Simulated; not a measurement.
# BeMgH (doublet): trial inputs and their diagnosis at distance Mg2–H3 = 4.730 Å

2 inputs are run for BeMgH (doublet) as typed; the log has to tell whether the result can be used and what must change.

The runs use an electronic-structure code, Gaussian basis; the settings change from run to run.

33 further runs of the same task are left out: 12 for a known fault of the program, 14 that didn't finish, 7 set aside as unsound or not needed.

### 1 The system

The geometry derives from a PBE0/def2-TZVP stationary point (not a proven minimum). One bond is set to the value named and the two fragments are kept rigid.

3 atoms, charge 0, spin multiplicity 2.

Atoms are counted from 1 here; the program's logs count them from 0.

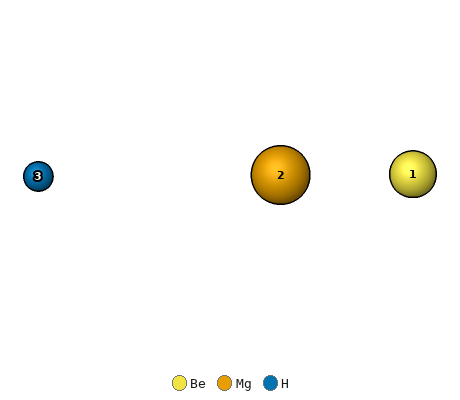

The structure; beryllium yellow, magnesium amber, hydrogen blue; atoms are numbered from 1 in the order of the file.

Coordinates:

```
Be    0.00000    0.00000   -3.29981
Mg    0.00000    0.00000   -0.71510
H     0.00000    0.00000    4.01490
```

### 2 Attempt 1

in.yaml reads:

```yaml
crystal:
  periodic: [false, false, false]
  atoms:
    - {symbol: Be, position_ang: [0.000000, 0.000000, -3.299809]}
    - {symbol: Mg, position_ang: [0.000000, 0.000000, -0.715095]}
    - {symbol: H, position_ang: [0.000000, 0.000000, 4.014905]}
basis:
  gaussian: {orbitals: "6-31G*"}
magnetization: {spin_polarized: true, initial_magnetization: 2}
correlation: {method: ccsd_t, electrons: all}
```

Launch:

```console
$ dft run in.yaml --threads 1 --pin off --events-out ev --progress --plain --max-ram 2393MiB
```

The program printed:

```text
Error: a molecule whose nuclei and cores have a total charge of 17 cannot have a net charge of 0 together with 2 unpaired electrons
```

Wall time 0.03 s (1 thread of AMD EPYC 7B13, shared host).

**Diagnosis.** The run was refused. The number of unpaired electrons doesn't fit the electron count. Fix: make charge and initial_magnetization agree.

### 3 Attempt 2

in.yaml reads:

```yaml
crystal:
  periodic: [false, false, false]
  atoms:
    - {symbol: Be, position_ang: [0.000000, 0.000000, -3.299809]}
    - {symbol: Mg, position_ang: [0.000000, 0.000000, -0.715095]}
    - {symbol: H, position_ang: [0.000000, 0.000000, 4.014905]}
basis:
  gaussian: {orbitals: def2-TZVPP, point_charges: [{charge: 0.50, position_ang: [3.116, 0.434, -0.286]}]}
magnetization: {spin_polarized: false, initial_magnetization: 1}
correlation: {method: fci, electrons: all}
```

The command is unchanged.

The program printed:

```text
Functional definition: HF
  name "HF"
  cite "Fock, Z. Phys. 61, 126 (1930) doi:10.1007/BF01340294"
  parent pbe
  exchange = exact_x
  correlation = 0
841 factors; integrals over basis functions are off by at most 2.1e-7 eV
mean field evaluation 1: about -5836.1446 eV, gradient 1.1e1 eV
mean field evaluation 2: about -5836.1451 eV, gradient 1.1e1 eV
mean field evaluation 4: about -5838.7585 eV, gradient 5.9e0 eV
mean field evaluation 8: about -5841.2403 eV, gradient 3.0e0 eV
mean field evaluation 16: about -5841.4578 eV, gradient 1.7e-1 eV
mean field evaluation 32: about -5841.2146 eV, gradient 3.4e0 eV
mean field -5841.45844361 eV, -214.6696383197 hartree, gradient 2.4e-6 eV, S^2 0.750000; 0 other end points of the search recorded, 0 dependent functions left out
unrestricted determinant -5841.79326007 eV, -214.6819425977 hartree, S^2 1.5378
reference -5841.45844361 eV, -214.6696383197 hartree; 9, 8 occupied and 56, 57 virtual orbitals, 841 factors
Error: with its determinants' occupation strings, the run needs 606.80 GiB of memory, and 2.33 GiB are given
refused for memory
```

Wall time 0.97 s (1 thread of AMD EPYC 7B13, shared host).

What is wrong: The run was refused for memory. The method is too large for the memory allowed. To mend it, freeze cores, shrink the basis or take a lower level.

### 4 How the runs ended

```tsv
attempt	level	ended	cause	time
1	CCSD(T) on UHF/6-31G*	refused	the number of unpaired electrons doesn't fit the electron count	0.03 s
2	FCI/def2-TZVPP	out of memory	the method is too large for the memory allowed	0.97 s
```

1 refused, 1 out of memory.
